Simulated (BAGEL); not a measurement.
# C4H6 (1-butyne): HF/3-21G (density fitting with cc-pvqz-jkfit)

Aim: the energy change on altering one bond length of C4H6 (1-butyne) at HF/3-21G (density fitting with cc-pvqz-jkfit), from 2 runs. 

The calculation is run with BAGEL 1.2.2.

**Measured values to compare with.**

NIST CCCBDB quotes, for the gas: dipole moment 0.78 D.

The runs below are set against these values where they give the same quantity.

## 1. Starting point

C4H6 has 10 atoms, charge 0, and is taken as a singlet. SMILES: `C#CCC`. The shape is that of a PBE0-D4/def2-TZVP optimisation.

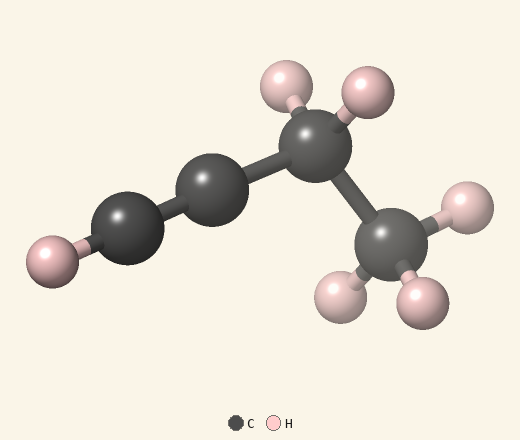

The structure, seen from a chosen angle (carbon dark grey, hydrogen pink).

## 2. The energy at HF/3-21G (density fitting with cc-pvqz-jkfit)

File hf.json:

```json
{ "bagel" : [

{
  "title" : "molecule",
  "basis" : "3-21g",
  "df_basis" : "cc-pvqz-jkfit",
  "angstrom" : true,
  "geometry" : [
    { "atom" : "C", "xyz" : [      -0.710750,       1.680210,      -1.381330 ] },
    { "atom" : "C", "xyz" : [      -0.058400,       0.889370,      -0.756470 ] },
    { "atom" : "C", "xyz" : [       0.705410,      -0.079680,       0.011620 ] },
    { "atom" : "C", "xyz" : [      -0.176980,      -0.989860,       0.861700 ] },
    { "atom" : "H", "xyz" : [      -1.283760,       2.383410,      -1.937480 ] },
    { "atom" : "H", "xyz" : [       1.308110,      -0.680710,      -0.677310 ] },
    { "atom" : "H", "xyz" : [       1.415170,       0.455960,       0.650710 ] },
    { "atom" : "H", "xyz" : [       0.435830,      -1.700320,       1.420050 ] },
    { "atom" : "H", "xyz" : [      -0.763300,      -0.406590,       1.573470 ] },
    { "atom" : "H", "xyz" : [      -0.871330,      -1.551790,       0.235040 ] }
  ]
},

{ "title" : "hf" },

{ "title" : "print", "file" : "orbitals.molden", "orbitals" : true }

]}
```

Run with:

```bash
$ BAGEL_NUM_THREADS=1 BAGEL hf.json > hf.out
```

The program printed:

```text
* using 1 threads per process

  ===============================================================
  ===============================================================

  *** Geometry ***

  { "atom" : "C", "xyz" : [     -1.343123,      3.175137,     -2.610335 ] },
  { "atom" : "C", "xyz" : [     -0.110360,      1.680666,     -1.429521 ] },
  { "atom" : "C", "xyz" : [      1.333032,     -0.150573,      0.021959 ] },
  { "atom" : "C", "xyz" : [     -0.334444,     -1.870564,      1.628377 ] },
  { "atom" : "H", "xyz" : [     -2.425955,      4.503992,     -3.661307 ] },
  { "atom" : "H", "xyz" : [      2.471970,     -1.286355,     -1.279930 ] },
  { "atom" : "H", "xyz" : [      2.674284,      0.861640,      1.229664 ] },
  { "atom" : "H", "xyz" : [      0.823599,     -3.213139,      2.683506 ] },
  { "atom" : "H", "xyz" : [     -1.442428,     -0.768344,      2.973427 ] },
  { "atom" : "H", "xyz" : [     -1.646575,     -2.932458,      0.444161 ] },

  Number of auxiliary basis functions:      730

  Since a DF basis is specified, we compute 2- and 3-index integrals:
    o Being stored without compression. Storage requirement is 0.013 GB

  Number of basis functions:       48
  Number of electrons      :       30

    * METHOD: MOLECULE                             1.15

  *** RHF ***

  === Nuclear Repulsion ===
   103.2099792519

      * DIIS with orbital gradients will be used.

  === RHF iteration (3-21g) ===
      0       -153.97229454          0.01814487           0.08
      1       -154.03856269          0.00444224           0.07
      2       -154.04314050          0.00153240           0.08
      3       -154.04361215          0.00047228           0.08
      4       -154.04364947          0.00007304           0.08
      5       -154.04365118          0.00002437           0.08
      6       -154.04365134          0.00000852           0.08
      7       -154.04365137          0.00000375           0.08
      8       -154.04365139          0.00000138           0.08
      9       -154.04365139          0.00000054           0.08
     10       -154.04365139          0.00000019           0.08
     11       -154.04365139          0.00000007           0.08
     12       -154.04365139          0.00000001           0.08
     13       -154.04365139          0.00000000           0.08
    * SCF iteration converged.

    * Permanent dipole moment:
           (   -0.100879,     0.196052,    -0.159540) a.u.

    * METHOD: HF                                   1.28

    * METHOD: PRINT                                0.01

  ===============================================================
```

It took 2.7 s on 1 thread of Intel Xeon Platinum 8259CL at 2.50GHz (Skylake/Cascade Lake), shared host; peak memory 0.096 GiB.

## 3. The distorted shape, same level

File input.json:

```json
{ "bagel": [

{
  "title": "molecule",
  "basis": "3-21g",
  "df_basis": "cc-pvqz-jkfit",
  "angstrom": true,
  "geometry": [
    { "atom": "C", "xyz": [   -1.201024,    2.248608,   -1.828034 ] },
    { "atom": "C", "xyz": [   -0.548674,    1.457768,   -1.203174 ] },
    { "atom": "C", "xyz": [    0.215136,    0.488718,   -0.435084 ] },
    { "atom": "C", "xyz": [   -0.667254,   -0.421462,    0.414996 ] },
    { "atom": "H", "xyz": [   -1.774034,    2.951808,   -2.384184 ] },
    { "atom": "H", "xyz": [    0.817836,   -0.112312,   -1.124014 ] },
    { "atom": "H", "xyz": [    0.924896,    1.024358,    0.204006 ] },
    { "atom": "H", "xyz": [    0.435830,   -1.700320,    1.420050 ] },
    { "atom": "H", "xyz": [   -1.253574,    0.161808,    1.126766 ] },
    { "atom": "H", "xyz": [   -1.361604,   -0.983392,   -0.211664 ] }
  ]
},
{ "title": "hf" },
{ "title": "print", "file": "orbitals.molden", "orbitals": true }

]}
```

Run with:

```bash
$ BAGEL_NUM_THREADS=1 BAGEL input.json > input.out
```

The program printed:

```text
* using 1 threads per process

  ===============================================================
  ===============================================================

  *** Geometry ***

  { "atom" : "C", "xyz" : [     -2.269606,      4.249253,     -3.454484 ] },
  { "atom" : "C", "xyz" : [     -1.036844,      2.754782,     -2.273669 ] },
  { "atom" : "C", "xyz" : [      0.406548,      0.923543,     -0.822190 ] },
  { "atom" : "C", "xyz" : [     -1.260927,     -0.796448,      0.784229 ] },
  { "atom" : "H", "xyz" : [     -3.352438,      5.578109,     -4.505455 ] },
  { "atom" : "H", "xyz" : [      1.545486,     -0.212239,     -2.124079 ] },
  { "atom" : "H", "xyz" : [      1.747800,      1.935756,      0.385515 ] },
  { "atom" : "H", "xyz" : [      0.823599,     -3.213139,      2.683506 ] },
  { "atom" : "H", "xyz" : [     -2.368912,      0.305773,      2.129279 ] },
  { "atom" : "H", "xyz" : [     -2.573059,     -1.858342,     -0.399987 ] },

  Number of auxiliary basis functions:      730

  Since a DF basis is specified, we compute 2- and 3-index integrals:
    o Being stored without compression. Storage requirement is 0.013 GB

  Number of basis functions:       48
  Number of electrons      :       30

    * METHOD: MOLECULE                             1.16

  *** RHF ***

  === Nuclear Repulsion ===
   101.0013685182

      * DIIS with orbital gradients will be used.

  === RHF iteration (3-21g) ===
      0       -153.82055079          0.01776510           0.09
      1       -153.89067769          0.00543914           0.09
      2       -153.89736638          0.00213367           0.09
      3       -153.89842841          0.00040936           0.09
      4       -153.89847317          0.00009595           0.08
      5       -153.89847794          0.00001811           0.08
      6       -153.89847810          0.00000824           0.09
      7       -153.89847812          0.00000445           0.09
      8       -153.89847813          0.00000166           0.09
      9       -153.89847813          0.00000074           0.09
     10       -153.89847813          0.00000023           0.09
     11       -153.89847813          0.00000007           0.09
     12       -153.89847813          0.00000002           0.08
     13       -153.89847813          0.00000001           0.08
    * SCF iteration converged.

    * Permanent dipole moment:
           (    0.169321,    -0.218111,     0.173059) a.u.

    * METHOD: HF                                   1.45

    * METHOD: PRINT                                0.01

  ===============================================================
```

Run time: 3 s. Hardware: 1 thread of Intel Xeon Platinum 8259CL at 2.50GHz (Skylake/Cascade Lake), shared host; peak memory 0.095 GiB.

## 4. Summary of results

At HF/3-21G (density fitting with cc-pvqz-jkfit):

```
                                                         quantity          value
                                        first shape: total energy  -154.04365 Eh
                                       first shape: dipole moment         0.69 D
                                         first shape: HOMO energy      -10.34 eV
                                         first shape: LUMO energy        6.05 eV
                                       first shape: HOMO–LUMO gap       16.39 eV
                                    distorted shape: total energy  -153.89848 Eh
                                   distorted shape: dipole moment         0.83 D
                                     distorted shape: HOMO energy      -10.00 eV
                                     distorted shape: LUMO energy        2.59 eV
                                   distorted shape: HOMO–LUMO gap       12.59 eV
energy change with the C4–H8 bond stretched from 1.092 to 1.965 Å       3.950 eV
```

**Reading.** With the C4–H8 bond stretched from 1.092 to 1.965 Å the energy rises by 3.95 eV (381 kJ/mol). The first shape isn't relaxed at this level, so the change isn't measured from a minimum. A restricted reference can't describe the breaking bond well at this length. Experiment gives 0.78 D for the dipole moment (NIST CCCBDB), so the computed value is 0.09 D (11 %) too low.
